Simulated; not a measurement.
Run report: MgO, geometry relaxation (part 1 of 2)

System: MgO (Fm-3m, 2 atoms in the cell).
Method: DFT PBE, scalar-relativistic, plane waves, PAW, no spin polarisation.

The structure derives from an entry of the Crystallography Open Database. It belongs to a series of runs on one base structure; here: relaxed at 25 GPa.

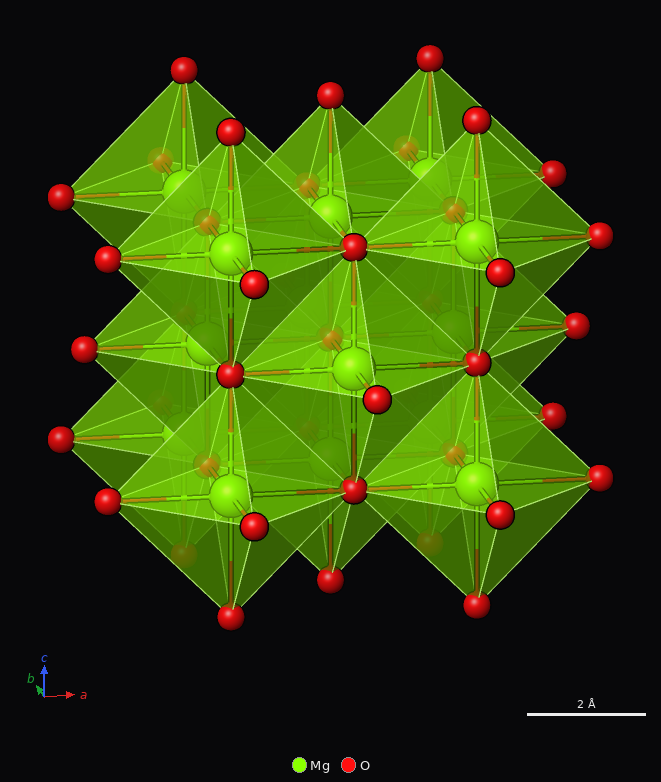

The structure as given in the input (polyhedral view of the cell 4 times as large as that of the calculation, set on its symmetry axes, seen slightly off an axis; polyhedra are completed across the faces of the cell).

## Results in brief

| quantity | value |
| --- | --- |
| outcome | converged |
| space group (tolerance 0.01 Å) | Fm-3m (225) |
| electrons treated | 16 |
| free energy | −2493.9765 eV |
| Fermi energy | 9.433 eV |
| gap on the k-point mesh | 5.77 eV |
| pressure | 25.00 GPa |
| final volume | 16.92 Å³ |
| largest force (length of the vector) at the end | under 0.001 eV/Å |
| final cell | a = 2.882 Å, b = 2.882 Å, c = 2.882 Å, α = 60.00°, β = 60.00°, γ = 60.00° |
| hardware | 1 thread of AMD EPYC (Zen 3), 64 GiB of memory available, shared host |
| wall time | 12 s |
| peak memory | 0.3 GiB |

## Notes

The cell was relaxed to the target pressure of the input; what is minimised is then the enthalpy E + pV.

## Input file
```yaml
crystal:
  lattice:
    - [0.0, 2.1269229054, 2.1269229054]
    - [2.1269229054, 0.0, 2.1269229054]
    - [2.1269229054, 2.1269229054, 0.0]
  atoms:
    - { symbol: Mg, position: [0.0, 0.0, 0.0] }
    - { symbol: O, position: [0.5, 0.5, 0.5] }
basis:
  ecutwfc: 420
kpoints:
  mp_grid: { grid: [10, 10, 10] }
hamiltonian:
  xc: pbe
scf:
  occupations: { method: fixed }
output:
  forces: true
  stress: true
  eigenvalues: true
relax:
  adjacent_minimum: "off"
  f_tol: 0.001
  max_steps: 60
  cell: { stress_tol: 0.02, p_target: 25.0 }
```

Launch command:
```bash
dft run input.yaml --threads 1 --pin off --max-ram 3072MiB --backend cpu --events-out ev --progress --plain --runs-dir out
```

## Log
```
Engine: dft, x86_64-unknown-linux-gnu
Pseudopotentials: kind: paw
Pseudopotential: Mg, paw, valence charge 10, recommended cutoff 420 eV (normal), Mg.paw
Pseudopotential: O, paw, valence charge 6, recommended cutoff 420 eV (normal), O.paw
Functional definition: PBE
  parameter kappa = 0.804
  parameter beta = 0.06672455060314922
  exchange = pbe_x(kappa = kappa, mu = beta*pi^2/3)
  correlation = pbe_c(beta = beta)
Crystal: 2 atoms, lattice volume = 19.244 Å³
Basis set: ecut = 420 eV, 339 PW (Γ), exchange–correlation on 48×48×48 points (8 copies of the dense FFT grid, shifted against one another)
Bands: 12, of which v1, the nominal top of the filled ones, is band 8 counted from 1 (7 counted from 0)
Symmetry: 48 space group operations
Space group: Fm-3m (ITA 225), of the structure as read, at distance tolerance 2.7e-5 Å
k-points: 47 of 1000
Non-local potential: Mg, projectors of the file, l = 0: 3, l = 1: 2, l = 2: 1
Non-local potential: O, projectors of the file, l = 0: 2, l = 1: 2, l = 2: 1
PAW form: soft (Blöchl's): semilocal exchange-correlation on the pseudo side does not see the compensation charge
PAW one-centre angular grid: Mg, 110 points (default); XC on 64 Gauss nodes
PAW one-centre angular grid: O, 110 points (default); XC on 64 Gauss nodes
Initial density: superposition of atomic densities (neutral atoms: chi_scale 0, normalization atom), corrected by the library's trained network
Initial wavefunctions: pseudopotential atomic-orbital guess
Functional: x = pbe(κ = 0.804, μ = 0.2195149727645171), c = pbe(β = 0.06672455060314922)
SCF iter   1: F=—  HF=-2494.138993 eV  |F-HF|=—  |Δ(HF+E_count)|=         —  Δρ=6.11e-4  dr2=2.33e-5  ethr=1.77e-3  ⟨swp⟩=4.6  Hψ=2938  notcnv=0  defer=76
preconditioner: auto → none  [insulator: Δε(μ)=4.461 eV  Ē_g=18.203 eV  n_scr=8 (ndim 8)  ℏωp=23.9 eV  f_vac=0.000  ε∞_Penn≈2.7]
SCF iter   2: F=—  HF=-2494.138921 eV  |F-HF|=—  |Δ(HF+E_count)|=   7.15e-5  Δρ=4.71e-4  dr2=2.43e-5  ethr=1.45e-7  ⟨swp⟩=2.5  Hψ=1443  notcnv=0  defer=92
SCF iter   3: F=—  HF=-2494.138927 eV  |F-HF|=—  |Δ(HF+E_count)|=   5.91e-6  Δρ=2.27e-4  dr2=1.95e-6  ethr=1.45e-7  ⟨swp⟩=2.0  Hψ=663  notcnv=0  defer=91
SCF iter   4: F=—  HF=-2494.138956 eV  |F-HF|=—  |Δ(HF+E_count)|=   2.89e-5  Δρ=8.46e-5  dr2=8.96e-7  ethr=1.22e-8  ⟨swp⟩=2.5  Hψ=851  notcnv=0  defer=92
SCF iter   5: F=—  HF=-2494.138956 eV  |F-HF|=—  |Δ(HF+E_count)|=   6.09e-8  Δρ=4.50e-5  dr2=2.81e-7  ethr=5.60e-9  ⟨swp⟩=1.0  Hψ=564  notcnv=0  defer=92
SCF iter   6: F=-2494.138956 eV  HF=-2494.138956 eV  |F-HF|=1.69e-8  |Δ(HF+E_count)|=   7.02e-8  Δρ=1.19e-5  dr2=2.00e-8  ethr=6.25e-10  ⟨swp⟩=7.5  Hψ=2502  notcnv=0
SCF 1 converged in 6 iterations: F = -2494.138956 eV  dr2 = 2.00e-8
  greatest PAW one-centre occupation: 1.000 electrons in one spin orbital (limit 2), on the Mg atom at site 0 (counted from 0), in its partial waves of l = 0
relax step   1: F+E_penalty+E_count = -2494.13895603 eV  Δ(F+E_penalty+E_count) = +0.000e0 eV  max|allowed force component| = 5.627e-29 eV/Å  Δτ_max = 0.0000 Å  P = -0.003 GPa  Ω = 19.244 Å³  (6 SCF iters, dr2 threshold 1.00e-7 eV, accepted)
Crystal: 2 atoms, lattice volume = 17.877 Å³
Initial density: handed on by an earlier stage of this run
Initial wavefunctions: those handed on with the density
iter 1 solved again at ethr=5.29e-5 eV; its pass at ethr=3.10e-3 eV (dr2=8.47e-3 eV) is discarded
SCF iter   1: F=—  HF=-2494.093774 eV  |F-HF|=—  |Δ(HF+E_count)|=         —  Δρ=7.84e-3  dr2=8.48e-3  ethr=5.29e-5  ⟨swp⟩=1.1  Hψ=3560  notcnv=0  defer=5
preconditioner: auto → none  [insulator: Δε(μ)=5.210 eV  Ē_g=19.085 eV  n_scr=8 (ndim 8)  ℏωp=24.8 eV  f_vac=0.000  ε∞_Penn≈2.7]
SCF iter   2: F=—  HF=-2494.091539 eV  |F-HF|=—  |Δ(HF+E_count)|=   2.24e-3  Δρ=3.37e-3  dr2=1.19e-3  ethr=5.29e-5  ⟨swp⟩=2.0  Hψ=845  notcnv=0  defer=92
SCF iter   3: F=—  HF=-2494.091189 eV  |F-HF|=—  |Δ(HF+E_count)|=   3.50e-4  Δρ=1.16e-3  dr2=1.52e-4  ethr=7.43e-6  ⟨swp⟩=2.0  Hψ=797  notcnv=0  defer=92
SCF iter   4: F=—  HF=-2494.091195 eV  |F-HF|=—  |Δ(HF+E_count)|=   6.12e-6  Δρ=3.16e-4  dr2=1.07e-5  ethr=9.51e-7  ⟨swp⟩=2.0  Hψ=803  notcnv=0  defer=87
SCF iter   5: F=-2494.091200 eV  HF=-2494.091200 eV  |F-HF|=1.38e-7  |Δ(HF+E_count)|=   4.58e-6  Δρ=4.24e-5  dr2=1.94e-7  ethr=1.25e-9  ⟨swp⟩=5.3  Hψ=3429  notcnv=0
SCF 2 converged in 5 iterations: F = -2494.091200 eV  dr2 = 1.94e-7
relax step   2: F+E_penalty+E_count = -2494.09119990 eV  Δ(F+E_penalty+E_count) = +4.776e-2 eV  max|allowed force component| = 7.897e-30 eV/Å  Δτ_max = 0.0000 Å  P = +13.194 GPa  Ω = 17.877 Å³  energy of the carried Pulay correction = +5.350e-3 eV  (5 SCF iters, dr2 threshold 2.00e-7 eV, accepted)
Crystal: 2 atoms, lattice volume = 16.810 Å³
Basis set: ecut = 420 eV, 331 PW (Γ), exchange–correlation on 48×48×48 points (8 copies of the dense FFT grid, shifted against one another)
iter 1 solved again at ethr=4.83e-5 eV; its pass at ethr=3.10e-3 eV (dr2=7.73e-3 eV) is discarded
SCF iter   1: F=—  HF=-2493.965634 eV  |F-HF|=—  |Δ(HF+E_count)|=         —  Δρ=7.71e-3  dr2=7.75e-3  ethr=4.83e-5  ⟨swp⟩=1.0  Hψ=3546  notcnv=0  defer=7
preconditioner: auto → none  [insulator: Δε(μ)=5.871 eV  Ē_g=19.833 eV  n_scr=8 (ndim 8)  ℏωp=25.6 eV  f_vac=0.000  ε∞_Penn≈2.7]
SCF iter   2: F=—  HF=-2493.963509 eV  |F-HF|=—  |Δ(HF+E_count)|=   2.13e-3  Δρ=3.15e-3  dr2=9.24e-4  ethr=4.83e-5  ⟨swp⟩=2.0  Hψ=845  notcnv=0  defer=92
SCF iter   3: F=—  HF=-2493.963215 eV  |F-HF|=—  |Δ(HF+E_count)|=   2.94e-4  Δρ=9.88e-4  dr2=9.65e-5  ethr=5.77e-6  ⟨swp⟩=2.0  Hψ=808  notcnv=0  defer=92
SCF iter   4: F=—  HF=-2493.963217 eV  |F-HF|=—  |Δ(HF+E_count)|=   1.76e-6  Δρ=2.36e-4  dr2=5.21e-6  ethr=6.03e-7  ⟨swp⟩=2.0  Hψ=816  notcnv=0  defer=83
SCF iter   5: F=-2493.963219 eV  HF=-2493.963219 eV  |F-HF|=9.81e-8  |Δ(HF+E_count)|=   2.57e-6  Δρ=3.14e-5  dr2=8.38e-8  ethr=1.25e-9  ⟨swp⟩=5.1  Hψ=3330  notcnv=0
SCF 3 converged in 5 iterations: F = -2493.963219 eV  dr2 = 8.38e-8
relax step   3: F+E_penalty+E_count = -2493.96321942 eV  Δ(F+E_penalty+E_count) = +1.280e-1 eV  max|allowed force component| = 4.971e-30 eV/Å  Δτ_max = 0.0000 Å  P = +27.231 GPa  Ω = 16.810 Å³  energy of the carried Pulay correction = +9.808e-3 eV  (5 SCF iters, dr2 threshold 2.00e-7 eV, accepted)
Crystal: 2 atoms, lattice volume = 16.970 Å³
iter 1 solved again at ethr=1.42e-6 eV; its pass at ethr=3.10e-3 eV (dr2=2.27e-4 eV) is discarded
SCF iter   1: F=—  HF=-2493.988760 eV  |F-HF|=—  |Δ(HF+E_count)|=         —  Δρ=1.28e-3  dr2=2.16e-4  ethr=1.42e-6  ⟨swp⟩=2.1  Hψ=3326  notcnv=0  defer=54
preconditioner: auto → none  [insulator: Δε(μ)=5.726 eV  Ē_g=19.676 eV  n_scr=8 (ndim 8)  ℏωp=25.5 eV  f_vac=0.000  ε∞_Penn≈2.7]
SCF iter   2: F=—  HF=-2493.988702 eV  |F-HF|=—  |Δ(HF+E_count)|=   5.76e-5  Δρ=5.22e-4  dr2=2.63e-5  ethr=1.35e-6  ⟨swp⟩=2.0  Hψ=835  notcnv=0  defer=70
SCF iter   3: F=—  HF=-2493.988687 eV  |F-HF|=—  |Δ(HF+E_count)|=   1.58e-5  Δρ=1.46e-4  dr2=2.12e-6  ethr=1.64e-7  ⟨swp⟩=2.0  Hψ=716  notcnv=0
SCF iter   4: F=-2493.988687 eV  HF=-2493.988687 eV  |F-HF|=2.68e-8  |Δ(HF+E_count)|=   7.95e-8  Δρ=3.12e-5  dr2=8.74e-8  ethr=1.25e-9  ⟨swp⟩=5.0  Hψ=3176  notcnv=0
SCF 4 converged in 4 iterations: F = -2493.988687 eV  dr2 = 8.74e-8
relax step   4: F+E_penalty+E_count = -2493.98868654 eV  Δ(F+E_penalty+E_count) = -2.547e-2 eV  max|allowed force component| = 1.611e-30 eV/Å  Δτ_max = 0.0000 Å  P = +24.853 GPa  Ω = 16.970 Å³  energy of the carried Pulay correction = +9.119e-3 eV  (4 SCF iters, dr2 threshold 2.00e-7 eV, accepted)
Crystal: 2 atoms, lattice volume = 16.960 Å³
iter 1 solved again at ethr=4.22e-9 eV; its pass at ethr=3.10e-3 eV (dr2=6.76e-7 eV) is discarded
SCF iter   1: F=—  HF=-2493.987178 eV  |F-HF|=—  |Δ(HF+E_count)|=         —  Δρ=7.79e-5  dr2=6.46e-7  ethr=4.22e-9  ⟨swp⟩=2.1  Hψ=3249  notcnv=0
preconditioner: auto → none  [insulator: Δε(μ)=5.740 eV  Ē_g=19.690 eV  n_scr=8 (ndim 8)  ℏωp=25.5 eV  f_vac=0.000  ε∞_Penn≈2.7]
SCF iter   2: F=—  HF=-2493.987170 eV  |F-HF|=—  |Δ(HF+E_count)|=   7.58e-6  Δρ=2.72e-5  dr2=1.02e-7  ethr=4.04e-9  ⟨swp⟩=2.0  Hψ=747  notcnv=0
SCF iter   3: F=-2493.987170 eV  HF=-2493.987170 eV  |F-HF|=1.96e-10  |Δ(HF+E_count)|=   3.15e-8  Δρ=3.68e-6  dr2=9.85e-10  ethr=3.36e-10  ⟨swp⟩=5.0  Hψ=2505  notcnv=0
SCF 5 converged in 3 iterations: F = -2493.987170 eV  dr2 = 9.85e-10
relax step   5: F+E_penalty+E_count = -2493.98717033 eV  Δ(F+E_penalty+E_count) = +1.516e-3 eV  max|allowed force component| = 1.841e-30 eV/Å  Δτ_max = 0.0000 Å  P = +24.997 GPa  Ω = 16.960 Å³  energy of the carried Pulay correction = +9.162e-3 eV  (3 SCF iters, dr2 threshold 5.38e-8 eV, accepted)
Basis set: ecut = 420 eV, 331 PW (Γ), exchange–correlation on 40×40×40 points (8 copies of the dense FFT grid, shifted against one another)
Initial wavefunctions: pseudopotential atomic-orbital guess (no wavefunctions were taken with the density)
iter 1 solved again at ethr=7.67e-8 eV; its pass at ethr=3.10e-3 eV (dr2=1.23e-5 eV) is discarded
SCF iter   1: F=—  HF=-2493.982938 eV  |F-HF|=—  |Δ(HF+E_count)|=         —  Δρ=7.11e-4  dr2=1.16e-5  ethr=7.67e-8  ⟨swp⟩=2.3  Hψ=4373  notcnv=0  defer=89
preconditioner: auto → none  [insulator: Δε(μ)=5.739 eV  Ē_g=19.690 eV  n_scr=8 (ndim 8)  ℏωp=25.5 eV  f_vac=0.000  ε∞_Penn≈2.7]
SCF iter   2: F=—  HF=-2493.982966 eV  |F-HF|=—  |Δ(HF+E_count)|=   2.80e-5  Δρ=3.35e-4  dr2=3.72e-6  ethr=7.22e-8  ⟨swp⟩=2.0  Hψ=752  notcnv=0  defer=77
SCF iter   3: F=—  HF=-2493.982968 eV  |F-HF|=—  |Δ(HF+E_count)|=   2.48e-6  Δρ=1.46e-4  dr2=6.05e-7  ethr=2.33e-8  ⟨swp⟩=2.0  Hψ=697  notcnv=0  defer=20
SCF iter   4: F=—  HF=-2493.982970 eV  |F-HF|=—  |Δ(HF+E_count)|=   1.68e-6  Δρ=9.70e-6  dr2=3.74e-9  ethr=3.78e-9  ⟨swp⟩=2.0  Hψ=752  notcnv=0
SCF iter   5: F=—  HF=-2493.982970 eV  |F-HF|=—  |Δ(HF+E_count)|=   8.40e-9  Δρ=5.06e-7  dr2=2.09e-11  ethr=2.34e-11  ⟨swp⟩=2.0  Hψ=752  notcnv=0
SCF iter   6: F=-2493.982970 eV  HF=-2493.982970 eV  |F-HF|=1.36e-12  |Δ(HF+E_count)|=  4.55e-12  Δρ=8.61e-8  dr2=2.41e-13  ethr=1.00e-12  ⟨swp⟩=6.8  Hψ=2716  notcnv=0
SCF 6 converged in 6 iterations: F = -2493.982970 eV  dr2 = 2.41e-13
relax step   6: F+E_penalty+E_count = -2493.98296998 eV  Δ(F+E_penalty+E_count) = +4.200e-3 eV  max|allowed force component| = 4.782e-30 eV/Å  Δτ_max = 0.0000 Å  P = +24.407 GPa  Ω = 16.960 Å³  stress off target by 5.93e-1 GPa  SCF on the basis re-selected at this cell (its energy is not comparable with the rows above)  (6 SCF iters)
basis re-selected at this cell: Δ(F+E_penalty+E_count) = +4.200e-3 eV, ΔP = -0.590 GPa vs the last step (what re-selecting the basis moved, of the pressure what is left beyond the Pulay correction that the steps carried, after the strain that the cell walked since its last selection, with what the two solves' SCF thresholds leave and, on support functions, any second-order correction that the steps lacked; it is no measure of the basis error at this ecutwfc). The dense FFT grid was sized anew with the basis: this SCF ran on 20×20×20 points, the steps before it on 24×24×24, so part of this shift can come from that change (see relax.cell in the input reference). This SCF's stress stands 5.93e-1 GPa from its target on what of the cell is left free (relax.cell.stress_tol is 2.00e-2 GPa) and its largest allowed force component is 4.78e-30 eV/Å (relax.f_tol is 1.00e-3 eV/Å): not within both, so this SCF does not close the relaxation
Crystal: 2 atoms, lattice volume = 16.919 Å³
iter 1 solved again at ethr=9.10e-8 eV; its pass at ethr=3.10e-3 eV (dr2=1.46e-5 eV) is discarded
```
